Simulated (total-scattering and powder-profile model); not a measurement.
# From a cluster to a crystal: scattering by CaRu₂P₂

CaRu₂P₂ in the tetragonal space group I4/mmm, with a = 4.047 Å and c = 9.927 Å (computed by DFT). The scattering of X-rays by spheres cut from this crystal, 1.6, 2.4 and 3.6 nm across, was summed over all pairs of atoms (Debye's formula). The particles keep the crystal's positions; real surfaces would relax.

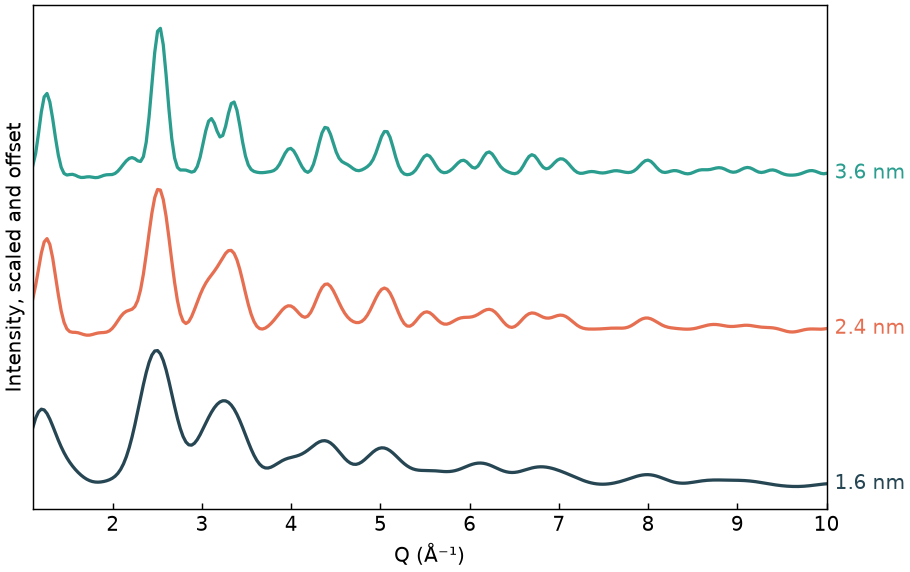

The strongest peak of the largest particle stands at 2.53 Å⁻¹. Its width at half height, counted from the valleys beside it, shrinks from 0.40 Å⁻¹ at 1.6 nm to 0.19 Å⁻¹ at 3.6 nm. A sphere of diameter D gives peaks about 7/D wide, 0.19 Å⁻¹ for 3.6 nm. The smallest particle has only 127 atoms, the largest 1507. With so few, the lines of the crystal become broad humps.
